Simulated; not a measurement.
# BGeH (singlet): from Hartree-Fock to the top rungs at distance B2–H3 = 1.075 Å, cc-pVDZ

Aim: climb from Hartree-Fock through coupled cluster and multireference methods for BGeH (singlet) at one geometry and basis, and see what each rung misses.

The runs use an electronic-structure code, Gaussian basis; cc-pVDZ, core rule «outside noble gas», up to 15 orbitals frozen.

Plan: UHF; CCSD(T) on RHF; CCSD(T) on UHF; BCCD(T) on RHF; CISD; CCSDT(Q) on RHF; CCSDT(Q) on UHF; CASSCF and MRCISD+Q, 2 electrons in 2 orbitals; CASSCF and NEVPT2, 2 electrons in 2 orbitals; CASSCF and MRCISD+Q, 8 electrons in 9 orbitals; CASSCF and NEVPT2, 8 electrons in 9 orbitals.

16 further runs of the same task are left out: 12 that didn't finish, 4 set aside as unsound or not needed.

### Step 1. The system

The geometry derives from a PBE0/def2-TZVP stationary point (not a proven minimum). One bond is set to the value named and the two fragments are kept rigid. No spin-orbit coupling is included. The filled d shell of Ge may be among the frozen orbitals whatever the setting's name suggests; the logs give the count.

3 atoms, charge 0, spin multiplicity 1.

Atoms are counted from 1 here; the program's logs count them from 0.

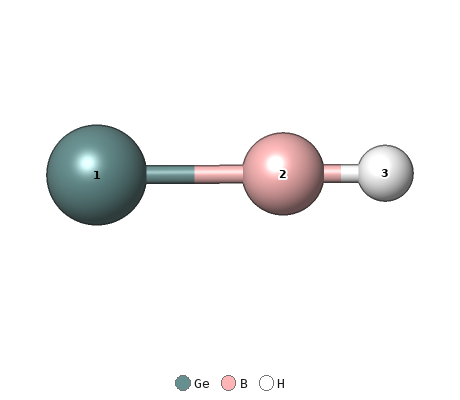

The structure; germanium teal, boron pink, hydrogen white; atoms are numbered from 1 in the order of the file.

In the tables R marks a restricted determinant and U an unrestricted one; 'valence' is the active space of 8 electrons in 9 orbitals; 'pair' is the active space of 2 electrons in 2 orbitals; energies count from the table's Hartree-Fock row.

### Step 2. UHF

File in.yaml:

```yaml
crystal:
  periodic: [false, false, false]
  atoms:
    - {symbol: Ge, position_ang: [0.000000, 0.000000, 1.666873]}
    - {symbol: B, position_ang: [0.000000, 0.000000, -0.295937]}
    - {symbol: H, position_ang: [0.000000, 0.000000, -1.370937]}
basis:
  gaussian: {orbitals: cc-pVDZ}
magnetization: {spin_polarized: true, initial_magnetization: 0}
hamiltonian: {xc: hf}
output: {orbitals: {seedname: orbitals}}
```

The run is started by

```bash
dft run in.yaml --threads 1 --pin off --events-out ev --progress --plain --max-ram 2393MiB
```

What it wrote:

```text
Functional definition: HF
  name "HF"
  cite "Fock, Z. Phys. 61, 126 (1930) doi:10.1007/BF01340294"
  parent pbe
  exchange = exact_x
  correlation = 0
506 factors; integrals over basis functions are off by at most 9.9e-4 eV
mean field evaluation 1: about -57156.0183 eV, gradient 6.7e0 eV
mean field evaluation 2: about -57156.0333 eV, gradient 6.7e0 eV
mean field evaluation 4: about -57156.5861 eV, gradient 7.8e-1 eV
mean field evaluation 8: about -57156.5921 eV, gradient 7.1e-4 eV
mean field evaluation 16: about -57156.6568 eV, gradient 5.2e-1 eV
mean field evaluation 32: about -57157.4573 eV, gradient 1.1e-5 eV
mean field evaluation 64: about -57157.4446 eV, gradient 6.7e-1 eV
mean field evaluation 96: about -57149.6536 eV, gradient 9.3e0 eV
mean field evaluation 128: about -57156.5921 eV, gradient 1.1e-4 eV
mean field -57157.45731506 eV, -2100.4978136123 hartree, gradient 8.1e-6 eV, S^2 1.010619; 6 other end points of the search recorded, 0 dependent functions left out
reference -57157.45731506 eV, -2100.4978136123 hartree; 19, 19 occupied and 27, 27 virtual orbitals, 506 factors
Total energy: -57157.45731506 eV, -2100.4978136123 hartree
```

Run time: 1.2 s. Hardware: 1 thread of Intel Xeon 6975P-C, shared host.

From the report: ⟨S²⟩ of the determinant 1.011 (pure singlet: 0.00). The determinant is far from a pure spin state, so its energy mixes those of several spin states (harmless only where they are near-degenerate, as at dissociation).

The unrestricted solution breaks the spin symmetry, so the restricted determinant is unstable here.

### Step 3. CCSD(T) on RHF

Edit in.yaml of step 2 so:

```diff
@@ -8,4 +8,3 @@
   gaussian: {orbitals: cc-pVDZ}
-magnetization: {spin_polarized: true, initial_magnetization: 0}
-hamiltonian: {xc: hf}
-output: {orbitals: {seedname: orbitals}}
+magnetization: {spin_polarized: false}
+correlation: {method: ccsd_t, electrons: outside_noble_gas}
```

Same command.

What it wrote, cut to the lines that bear on the results:

```text
Functional definition: HF
  name "HF"
  cite "Fock, Z. Phys. 61, 126 (1930) doi:10.1007/BF01340294"
  parent pbe
[...]
506 factors; integrals over basis functions are off by at most 9.9e-4 eV
[...]
mean field -57156.59208502 eV, -2100.4660169948 hartree, gradient 4.6e-6 eV, S^2 0.000000; 3 other end points of the search recorded, 0 dependent functions left out; unrestricted orbitals would lower it
15 core orbitals not correlated: weight in the atoms' cores, before any rotation towards them, 1.000 or more for the frozen orbitals, at most 0.000 for the correlated occupied ones
reference -57156.59208502 eV, -2100.4660169948 hartree; 4, 4 occupied and 27, 27 virtual orbitals, 506 factors
second order -3.71206036 eV of doubles, -0.00000000 eV of singles
cycle   1  -4.32137613 eV  change   -6.1e-1 eV  update   8.0e-2
[...]
cycle  14  -4.65433656 eV  change    2.7e-6 eV  update   1.4e-6
perturbative correction -0.18994220 eV, -0.0069802472 hartree
Total energy: -57161.43636378 eV, -2100.6440409556 hartree
```

Wall time 0.66 s (1 thread of Intel Xeon 6975P-C, shared host).

From the report: correlation -4.8443 eV; T1 0.017; largest double amplitude 0.17.

### Step 4. CCSD(T) on UHF

Edit in.yaml of step 3 so:

```diff
@@ -8,3 +8,3 @@
   gaussian: {orbitals: cc-pVDZ}
-magnetization: {spin_polarized: false}
+magnetization: {spin_polarized: true, initial_magnetization: 0}
 correlation: {method: ccsd_t, electrons: outside_noble_gas}
```

Same command.

What it wrote, cut to the lines that bear on the results:

```text
Functional definition: HF
  name "HF"
  cite "Fock, Z. Phys. 61, 126 (1930) doi:10.1007/BF01340294"
  parent pbe
[...]
506 factors; integrals over basis functions are off by at most 9.9e-4 eV
[...]
mean field -57157.45731506 eV, -2100.4978136123 hartree, gradient 2.9e-6 eV, S^2 1.010619; 21 other end points of the search recorded, 0 dependent functions left out
determinant -57157.45731506 eV, -2100.4978136123 hartree, with singles and doubles -57161.70011645 eV, -2100.6537336875 hartree
determinant -57156.69413497 eV, -2100.4697672612 hartree, with singles and doubles -57161.21704475 eV, -2100.6359811300 hartree
determinant -57156.59208502 eV, -2100.4660169948 hartree, with singles and doubles -57161.24371530 eV, -2100.6369612549 hartree
determinant -57155.39189275 eV, -2100.4219107423 hartree, with singles and doubles -57159.78031305 eV, -2100.5831822138 hartree
[...]
determinant -57157.45731506 eV, -2100.4978136123 hartree, with singles and doubles -57161.70606992 eV, -2100.6539524737 hartree
determinant -57156.69413497 eV, -2100.4697672612 hartree, with singles and doubles -57161.22354309 eV, -2100.6362199397 hartree
determinant -57156.59208502 eV, -2100.4660169948 hartree, with singles and doubles -57161.24642334 eV, -2100.6370607733 hartree
15 core orbitals not correlated: weight in the atoms' cores, before any rotation towards them, 0.999 or more for the frozen orbitals, at most 0.000 for the correlated occupied ones
reference -57157.45731506 eV, -2100.4978136123 hartree; 4, 4 occupied and 27, 27 virtual orbitals, 506 factors
second order -3.39055785 eV of doubles, -0.00000000 eV of singles
cycle   1  -4.24875650 eV  change   -1.6e-6 eV  update   1.3e-6
perturbative correction -0.18897376 eV, -0.0069446576 hartree
WARN: the results are in doubt because among natural orbitals full CI differs from the method by +0.523 eV
Total energy: -57161.89504532 eV, -2100.6608971914 hartree
In doubt: among natural orbitals full CI differs from the method by +0.523 eV
```

It took 6.5 s on 1 thread of Intel Xeon 6975P-C, shared host.

From the report: ⟨S²⟩ of the determinant 1.011 (pure singlet: 0.00); correlation -4.4377 eV; T1 0.016; largest double amplitude 0.14. The determinant is far from a pure spin state, so its energy mixes those of several spin states (harmless only where they are near-degenerate, as at dissociation). Mind the lines of doubt at the end of the log.

### Step 5. BCCD(T) on RHF

Edit in.yaml of step 4 so:

```diff
@@ -8,3 +8,3 @@
   gaussian: {orbitals: cc-pVDZ}
-magnetization: {spin_polarized: true, initial_magnetization: 0}
-correlation: {method: ccsd_t, electrons: outside_noble_gas}
+magnetization: {spin_polarized: false}
+correlation: {method: bccd_t, electrons: outside_noble_gas}
```

Launched as before.

What it wrote, cut to the lines that bear on the results:

```text
Functional definition: HF
  name "HF"
  cite "Fock, Z. Phys. 61, 126 (1930) doi:10.1007/BF01340294"
  parent pbe
[...]
506 factors; integrals over basis functions are off by at most 9.9e-4 eV
[...]
mean field -57156.59208502 eV, -2100.4660169948 hartree, gradient 4.6e-6 eV, S^2 0.000000; 3 other end points of the search recorded, 0 dependent functions left out; unrestricted orbitals would lower it
15 core orbitals not correlated: weight in the atoms' cores, before any rotation towards them, 1.000 or more for the frozen orbitals, at most 0.000 for the correlated occupied ones
reference -57156.59208502 eV, -2100.4660169948 hartree; 4, 4 occupied and 27, 27 virtual orbitals, 506 factors
second order -3.71206036 eV of doubles, -0.00000000 eV of singles
cycle   1  -4.33489571 eV  change   -6.2e-1 eV  update   8.0e-2
[...]
cycle  14  -4.64615446 eV  change    3.6e-6 eV  update   1.7e-6
perturbative correction -0.19718119 eV, -0.0072462749 hartree
Total energy: -57161.43542066 eV, -2100.6440062967 hartree
```

Wall time 0.75 s (1 thread of Intel Xeon 6975P-C, shared host).

From the report: correlation -4.8433 eV; largest double amplitude 0.17.

### Step 6. CISD

Edit in.yaml of step 5 so:

```diff
@@ -8,3 +8,2 @@
   gaussian: {orbitals: cc-pVDZ}
-magnetization: {spin_polarized: false}
-correlation: {method: bccd_t, electrons: outside_noble_gas}
+correlation: {active_space: {ras: {orbitals: [4, 0, 27], electrons: 8, max_holes: 2, max_particles: 2}, fixed_orbitals: true}}
```

Same command.

What it wrote:

```text
Functional definition: HF
  name "HF"
  cite "Fock, Z. Phys. 61, 126 (1930) doi:10.1007/BF01340294"
  parent pbe
  exchange = exact_x
  correlation = 0
506 factors; integrals over basis functions are off by at most 9.9e-4 eV
mean field evaluation 1: about -57156.0183 eV, gradient 9.5e0 eV
mean field evaluation 2: about -57156.0333 eV, gradient 9.5e0 eV
mean field evaluation 4: about -57156.5861 eV, gradient 1.1e0 eV
mean field evaluation 8: about -57156.5921 eV, gradient 7.6e-4 eV
mean field evaluation 16: about -57156.5921 eV, gradient 3.1e-3 eV
mean field -57156.59208502 eV, -2100.4660169948 hartree, gradient 4.6e-6 eV, S^2 0.000000; 3 other end points of the search recorded, 0 dependent functions left out
reference -57156.59208502 eV, -2100.4660169948 hartree; 19, 19 occupied and 27, 27 virtual orbitals, 506 factors
state -57160.89301261 eV, -2100.6240731687 hartree
Total energy: -57160.89301261 eV, -2100.6240731687 hartree
```

Wall time 0.72 s (1 thread of Intel Xeon 6975P-C, shared host).

From the report: 4,581 determinants.

### Step 7. CCSDT(Q) on RHF

Edit in.yaml of step 6 so:

```diff
@@ -8,2 +8,3 @@
   gaussian: {orbitals: cc-pVDZ}
-correlation: {active_space: {ras: {orbitals: [4, 0, 27], electrons: 8, max_holes: 2, max_particles: 2}, fixed_orbitals: true}}
+magnetization: {spin_polarized: false}
+correlation: {method: ccsdt_q, electrons: outside_noble_gas}
```

Launched as before.

What it wrote, cut to the lines that bear on the results:

```text
Functional definition: HF
  name "HF"
  cite "Fock, Z. Phys. 61, 126 (1930) doi:10.1007/BF01340294"
  parent pbe
[...]
850 factors; integrals over basis functions are off by at most 2.1e-7 eV
[...]
mean field -57156.59211761 eV, -2100.4660181927 hartree, gradient 3.9e-6 eV, S^2 0.000000; 3 other end points of the search recorded, 0 dependent functions left out; unrestricted orbitals would lower it
15 core orbitals not correlated: weight in the atoms' cores, before any rotation towards them, 1.000 or more for the frozen orbitals, at most 0.000 for the correlated occupied ones
reference -57156.59211761 eV, -2100.4660181927 hartree; 4, 4 occupied and 27, 27 virtual orbitals, 850 factors
second order -3.71207780 eV of doubles, -0.00000000 eV of singles
cycle   1  -4.32137841 eV  change   -6.1e-1 eV  update   9.0e-2
[...]
cycle  22  -4.94281774 eV  change   -8.8e-7 eV  update   8.1e-7
perturbative correction -0.06401336 eV, -0.0023524475 hartree
WARN: these amplitudes may be one of several solutions (largest doubles amplitude 0.65, level shift 0.00 eV)
Total energy: -57161.59894871 eV, -2100.6500158417 hartree
```

Run time: 2 s. Hardware: 1 thread of Intel Xeon 6975P-C, shared host.

From the report: correlation -5.0068 eV; T1 0.017; largest double amplitude 0.65. The report flags that the cluster equations may have other roots.

(Continued in part 2 of 2.)
